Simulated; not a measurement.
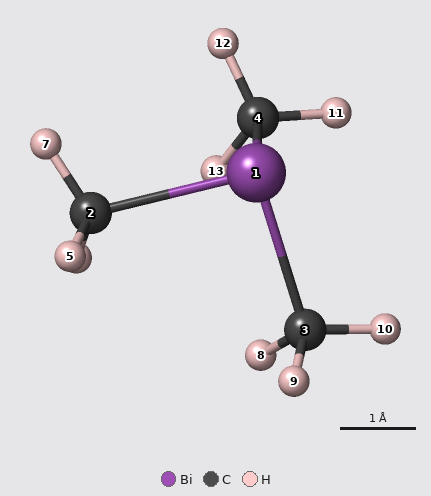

The structure (ball-and-stick view, seen at a tilt; atoms are numbered from 1 in the order of the input). Sticks mark near contacts.

# Single-point calculation, with input and output: C3H9Bi

System: C3H9Bi.
Method: RKS PBE0-D4/def2-SVP.

The geometry comes from this level: PBE0-D4/def2-SVP.

**The input**
```yaml
crystal:
  periodic: [false, false, false]
  atoms:
    - {symbol: Bi, position_ang: [0.007028, 0.004217, 1.287776]}
    - {symbol: C, position_ang: [1.904755, -0.007630, 0.035478]}
    - {symbol: C, position_ang: [-0.946442, 1.649466, 0.041746]}
    - {symbol: C, position_ang: [-0.956641, -1.641002, 0.049714]}
    - {symbol: H, position_ang: [2.526845, 0.859118, 0.299664]}
    - {symbol: H, position_ang: [1.638412, 0.039830, -1.029636]}
    - {symbol: H, position_ang: [2.468256, -0.930258, 0.234269]}
    - {symbol: H, position_ang: [-0.826160, 1.414864, -1.025122]}
    - {symbol: H, position_ang: [-0.460721, 2.609602, 0.266038]}
    - {symbol: H, position_ang: [-2.015911, 1.720188, 0.285693]}
    - {symbol: H, position_ang: [-2.037243, -1.663205, 0.249985]}
    - {symbol: H, position_ang: [-0.518995, -2.611818, 0.321669]}
    - {symbol: H, position_ang: [-0.783184, -1.443362, -1.017285]}
basis:
  gaussian: {orbitals: def2-SVP, initial_orbitals: start.molden}
hamiltonian: {xc: pbe0, dispersion: d4}
output: {orbitals: {seedname: orbitals}}
```

Hardware: 2 threads of Arm Neoverse V1, 23 GiB of memory available, shared host.

Run as:
```bash
dft run in.yaml --threads 2 --pin off --events-out ev --progress --plain --max-ram 4352MiB
```

**What the program printed**
```
Functional definition: PBE0
  name "PBE0"
  cite "Adamo & Barone, J. Chem. Phys. 110, 6158 (1999) doi:10.1063/1.478522"
  cite "Perdew, Burke & Ernzerhof, Phys. Rev. Lett. 77, 3865 (1996) doi:10.1103/PhysRevLett.77.3865"
  parent pbe
  parameter a = 0.25
  parameter kappa = 0.804
  parameter beta = 0.06672455060314922
  exchange = (1 - a)*pbe_x(kappa = kappa, mu = beta*pi^2/3) + a*exact_x
  correlation = pbe_c(beta = beta)
1356 factors; their error is unknown
mean field evaluation 1: about -8984.5608 eV, gradient 1.4e2 eV
mean field evaluation 2: about -9023.5820 eV, gradient 6.4e1 eV
mean field evaluation 4: about -9090.2975 eV, gradient 1.3e1 eV
mean field evaluation 8: about -9091.4768 eV, gradient 9.8e-5 eV
mean field evaluation 16: about -9091.3675 eV, gradient 3.4e-1 eV
mean field -9091.47678838 eV, -334.1056095486 hartree, gradient 7.0e-6 eV, S^2 0.000000; 1 other end points of the search recorded, 0 dependent functions left out
reference -9091.47681739 eV, -334.1056106149 hartree; 25, 25 occupied and 88, 88 virtual orbitals, 1356 factors
Total energy: -9091.71295763 eV, -334.1142886086 hartree
```

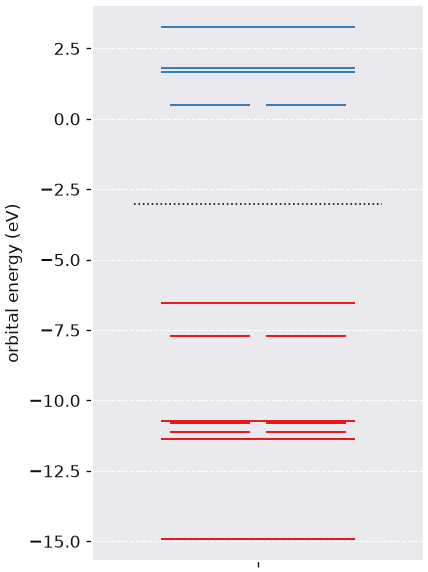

Orbital energies near the frontier; the dotted line parts filled from empty levels, and levels within 0.02 eV of each other stand side by side. Highest filled −6.54 eV, lowest empty 0.48 eV, 7.02 eV apart.

**Key numbers**

| quantity | value |
| --- | --- |
| outcome | converged |
| total energy | −9091.7130 eV |
| mean-field energy | −9091.4768 eV |
| dispersion energy | −0.2361 eV |
| SCF solution under orbital rotations | stable |
| HOMO | −6.54 eV |
| LUMO | 0.48 eV |
| wall time | 3.4 s (CPU time 6.6 s) |
| peak memory | 0.25 GiB |
